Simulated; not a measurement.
# Collinear magnetic orders of CeNi2As2, part 2 of 2

A self-consistent run ends on one state, which hangs on the start. Several orders of CeNi2As2 are therefore started and their energies compared.

Plane-wave spin-polarised DFT; first run at PBE with U = 6 eV on Ce f; each input names its own settings.

So far. Step 2 (Start 1: ferro +++): The run ends ferromagnetic, with moments up to 0.989 μB; some typed moments fell under 0.15 μB. Step 3 (Run 2 (antiferro q=(0,1/2,0) +−−++−)): The run ends antiferromagnetic, with moments up to 0.990 μB; some typed moments fell under 0.15 μB.

In doubt: couplings from runs with rigid moments are approximate, which bears on exchange couplings and what follows from them; a part-filled 4f shell, where there is one, can sit in one of many states (in some of the runs), so energies may not be the lowest and differences between runs may mislead; derivatives with an open 4f shell can jump between states (in some of the runs), which bears on exchange couplings and what follows from them.

## 4. Start 3: antiferro q=(1/2,1/2,1/2) +−+−+−

Level of this step: PBE with U = 6 eV on Ce f; plane-wave spin-polarised DFT, collinear, default PAW files, self-consistent single point.

To compare like with like, the orbital state of the lowest run so far is carried over.

This order needs a doubled cell of 10 atoms.

This run holds the same structure in another cell (a 5.790 → 11.580 Å, b 11.580 → 10.093 Å, c 5.790 → 4.014 Å, α 139.4 → 90.0°, β 139.4 → 69.7°, γ 58.7 → 29.4°).

Input file input.yaml:

```yaml
crystal:
  lattice:
    - [-4.014292393, 4.014292393, 10.092788754]
    - [0.0, 0.0, 10.092788754]
    - [0.0, 4.014292393, 0.0]
  atoms:
    - { symbol: Ce, position: [0.0, 0.0, 0.0], spin: 1.0 }
    - { symbol: Ce, position: [0.5, 0.0, 0.0], spin: -1.0 }
    - { symbol: Ni, position: [0.5, 0.75, 0.5], spin: 1.0 }
    - { symbol: Ni, position: [0.0, 0.75, 0.5], spin: -1.0 }
    - { symbol: Ni, position: [0.0, 0.25, 0.5], spin: 1.0 }
    - { symbol: Ni, position: [0.5, 0.25, 0.5], spin: -1.0 }
    - { symbol: As, position: [0.0, 0.63343884, 0.0] }
    - { symbol: As, position: [0.5, 0.63343884, 0.0] }
    - { symbol: As, position: [0.0, 0.36656116, 0.0] }
    - { symbol: As, position: [0.5, 0.36656116, 0.0] }
magnetization:
  spin_polarized: true
kpoints:
  mp_grid: { grid: [7, 14, 14] }
hamiltonian:
  xc: pbe
  hubbard:
    occupation_matrices:
      a0_more:
        matrix:
          - [0.0063, 0.0, 0.0, 0.0001, 0.0, 0.0, 0.0]
          - [0.0, 0.6144, 0.0, 0.0, 0.0, 0.4793, 0.0]
          - [0.0, 0.0, 0.0074, 0.0, 0.0, 0.0, -0.0017]
          - [0.0001, 0.0, 0.0, 0.0096, 0.0, 0.0, 0.0]
          - [0.0, 0.0, 0.0, 0.0, 0.0093, 0.0, 0.0]
          - [0.0, 0.4793, 0.0, 0.0, 0.0, 0.3815, 0.0]
          - [0.0, 0.0, -0.0017, 0.0, 0.0, 0.0, 0.0054]
      a0_less:
        matrix:
          - [0.0059, 0.0, 0.0, 0.0, 0.0, 0.0, 0.0]
          - [0.0, 0.0058, 0.0, 0.0, 0.0, 0.0007, 0.0]
          - [0.0, 0.0, 0.0064, 0.0, 0.0, 0.0, -0.0014]
          - [0.0, 0.0, 0.0, 0.0084, 0.0, 0.0, 0.0]
          - [0.0, 0.0, 0.0, 0.0, 0.0087, 0.0, 0.0]
          - [0.0, 0.0007, 0.0, 0.0, 0.0, 0.0046, 0.0]
          - [0.0, 0.0, -0.0014, 0.0, 0.0, 0.0, 0.0049]
    sites:
      - { site: 0, l: f, u_eff: 6.0, starting_ns: [{ spin: up, occupation_matrix: a0_more }, { spin: down, occupation_matrix: a0_less }] }
      - { site: 1, l: f, u_eff: 6.0, starting_ns: [{ spin: up, occupation_matrix: a0_less }, { spin: down, occupation_matrix: a0_more }] }
scf:
  occupations: { method: fermi_dirac, width: 0.05 }
  lower_state_search: "off"
checkpoint:
  write: ground.run
  compress: false
  write_wavefunctions: false
  write_every: 100000
```

Launch:

```
dft run input.yaml --threads 4 --pin off --max-ram 8192MiB --backend cpu --events-out ev --progress --plain --runs-dir out
```

Numbers of over 12 decimals in the logs are rounded to 6 here.

Output:

```text
Warning: crystal.symmetry: narrowed to the stabiliser of the occupation matrices — unitary ops 8 → 4, anti-unitary 8 → 4; lowered by the specified shells (site 0, l: f), (site 1, l: f); largest admitted image defect 8.9e-16, smallest excluded 6.1e-1 — at a splitting's scale: the group the occupation matrices' own texture admits
[...]
SCF iter  14: F=—  HF=-55940.732206 eV  |F-HF|=—  |Δ(HF+E_count)|=   1.97e-4  Δρ=7.19e-5 (↑7.19e-5 ↓7.19e-5)  dr2=1.89e-5  dr2_m=1.15e-6  M=0.000 μB ∫|m|=2.205 μB  β_m=0.79  ethr=2.53e-9  ⟨swp⟩=2.9  Hψ=49913  notcnv=0  defer=2957
SCF iter  15: F=—  HF=-55940.732208 eV  |F-HF|=—  |Δ(HF+E_count)|=   2.00e-6  Δρ=2.33e-5 (↑2.33e-5 ↓2.33e-5)  dr2=2.50e-6  dr2_m=4.09e-8  M=0.000 μB ∫|m|=2.205 μB  β_m=0.76  ethr=2.53e-9  ⟨swp⟩=2.1  Hψ=33962  notcnv=0  defer=2957
SCF iter  16: F=—  HF=-55940.732208 eV  |F-HF|=—  |Δ(HF+E_count)|=   8.00e-8  Δρ=7.44e-6 (↑7.44e-6 ↓7.44e-6)  dr2=2.28e-7  dr2_m=1.10e-8  M=0.000 μB ∫|m|=2.205 μB  β_m=0.88  ethr=1.60e-9  ⟨swp⟩=2.0  Hψ=31994  notcnv=0  defer=2957
```

Run time: 7.7 min. Hardware: 4 threads of Arm Neoverse N1, shared host; peak memory 5.4 GiB.

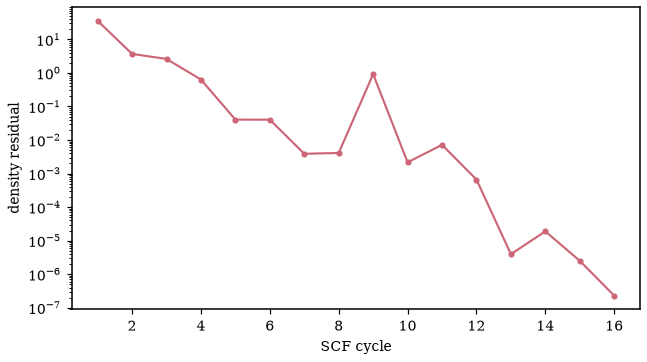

Residual by cycle in this run.

The run was cut off at its time limit.

After 16 cycles the residual stands at 2.3e-7.

## 5. Start 4: antiferro q=(0,0,1/2) +−+−+−

The shells start from the occupation matrices of the lowest run so far, in the hope that the orders share one orbital state.

The cell is doubled to 10 atoms to hold this order.

This run holds the same structure in another cell (b 11.580 → 5.790 Å, c 5.790 → 11.580 Å).

input.yaml, the sections that differ from step 4:

```yaml
crystal:
  lattice:
    - [-2.0071461965, 2.0071461965, 5.046394377]
    - [2.0071461965, -2.0071461965, 5.046394377]
    - [4.014292393, 4.014292393, -10.092788754]
  atoms:
    - { symbol: Ce, position: [0.0, 0.0, 0.0], spin: 1.0 }
    - { symbol: Ce, position: [0.0, 0.0, 0.5], spin: -1.0 }
    - { symbol: Ni, position: [0.25, 0.75, 0.25], spin: 1.0 }
    - { symbol: Ni, position: [0.25, 0.75, 0.75], spin: -1.0 }
    - { symbol: Ni, position: [0.75, 0.25, 0.25], spin: 1.0 }
    - { symbol: Ni, position: [0.75, 0.25, 0.75], spin: -1.0 }
    - { symbol: As, position: [0.63343884, 0.63343884, 0.0] }
    - { symbol: As, position: [0.63343884, 0.63343884, 0.5] }
    - { symbol: As, position: [0.36656116, 0.36656116, 0.0] }
    - { symbol: As, position: [0.36656116, 0.36656116, 0.5] }
kpoints:
  mp_grid: { grid: [14, 14, 7] }
# magnetization, hamiltonian, scf, checkpoint: as in step 4
```

Output:

```text
Warning: crystal.symmetry: narrowed to the stabiliser of the occupation matrices — unitary ops 4 → 2, anti-unitary 4 → 2; lowered by the specified shells (site 0, l: f), (site 1, l: f); largest admitted image defect 8.9e-16, smallest excluded 6.1e-1 — at a splitting's scale: the group the occupation matrices' own texture admits
[...]
SCF iter   8: F=—  HF=-55940.690399 eV  |F-HF|=—  |Δ(HF+E_count)|=   2.59e-2  Δρ=1.07e-2 (↑1.07e-2 ↓1.07e-2)  dr2=5.53e-4  dr2_m=1.69e-1  M=0.000 μB ∫|m|=2.483 μB  β_m=0.59  ethr=3.75e-6  ⟨swp⟩=2.5  Hψ=54439  notcnv=0  defer=4417
SCF iter   9: F=—  HF=-55940.757492 eV  |F-HF|=—  |Δ(HF+E_count)|=   6.71e-2  Δρ=7.69e-3 (↑7.69e-3 ↓7.69e-3)  dr2=2.41e-1  dr2_m=9.07e-3  M=0.000 μB ∫|m|=2.251 μB  β_m=0.65  ethr=3.54e-7  ⟨swp⟩=4.2  Hψ=102817  notcnv=0  defer=4422
SCF iter  10: F=—  HF=-55940.732498 eV  |F-HF|=—  |Δ(HF+E_count)|=   2.50e-2  Δρ=2.03e-3 (↑2.03e-3 ↓2.03e-3)  dr2=1.57e-2  dr2_m=1.43e-3  M=0.000 μB ∫|m|=2.185 μB  β_m=0.69  ethr=3.54e-7  ⟨swp⟩=3.9  Hψ=101956  notcnv=0  defer=4418
```

Run time: 7.7 min. Hardware: 4 threads; peak memory 6.8 GiB.

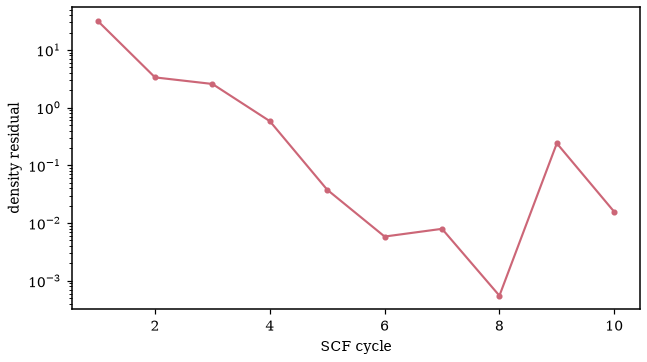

Residual by cycle in this run.

The run was cut off at its time limit.

After 10 cycles the residual stands at 0.016.

## 6. The states side by side

Lowest of the starts tried; no proof of the ground state; magnetic atoms are those with over 0.15 μB in the lowest state with moments; «order kept» is no where a typed moment turned over or fell under 0.15 μB. Ranking, by row:

| typed order | final state | order kept | energy over the lowest (meV an atom) | energy (meV a magnetic atom) | largest moment (μB) | net moment (μB a cell) | atoms |
| --- | --- | --- | --- | --- | --- | --- | --- |
| ferro +++ | ferromagnetic | no | 0 | 0 | 0.989 | 1.007 | 5 |
| antiferro q=(0,1/2,0) +--++- | antiferromagnetic | no | 0.001 | 0.006 | 0.99 | 0 | 10 |

## 7. Outcome

| Quantity | Value |
| --- | --- |
| lowest state found | ferromagnetic (typed ferro +++) |
| largest site moment in that state | 0.989 μB |
| net moment a cell in that state | 1.01 μB |

Of the runs that finished, the ferromagnetic state from the start «ferro +++» lies lowest, with moments up to 0.989 μB. A coupling run on the lowest state with moments reads a negative rotation (-0.12 meV a cell at q = (0.29, -0.36, -0.29) of its cell, a point of a coarse mesh), so another order, collinear or not, may lie lower; for orders in the ranking the self-consistent energies outweigh this reading. Not in the ranking, since the run did not finish: «antiferro q=(1/2,1/2,1/2) +−+−+−» and «antiferro q=(0,0,1/2) +−+−+−».

Caveats: Only free energies at a smearing of 0.05 eV are compared; with states at the Fermi level the differences shift at zero width. Only the starts of this study were tried, which is no proof of the ground state: further patterns and wavevectors are not in the ranking. The cell is a computed entry of a database, at its computed volume; whether it is the phase that this substance takes at low temperature was not checked, so the results belong to this structure alone. Compounds of Ce, Sm and Yb can be of mixed valence; a U then imposes a local moment that the real crystal need not have. Open f shells have many stationary orbital fillings and no spin–orbit coupling acts here, so the state need not be the lowest and spin-only moments miss the orbital part.

[Logs and program files are shortened in this print: banners, set-up blocks, solver, clock and traceback lines can be left out without a mark of their own.]

[Logs are printed without paths, hosts, clocks, repeated set-up lines and the standing remarks that a program may print on its own settings, such as how far it seeks lower states.]

[Hosts, paths, dates, database ids (printed as entryN), source tags and the programs' standing remarks are cut or masked in the printed files.]

[Where a cell is said to come from a database of computed structures, the database is the Materials Project.]
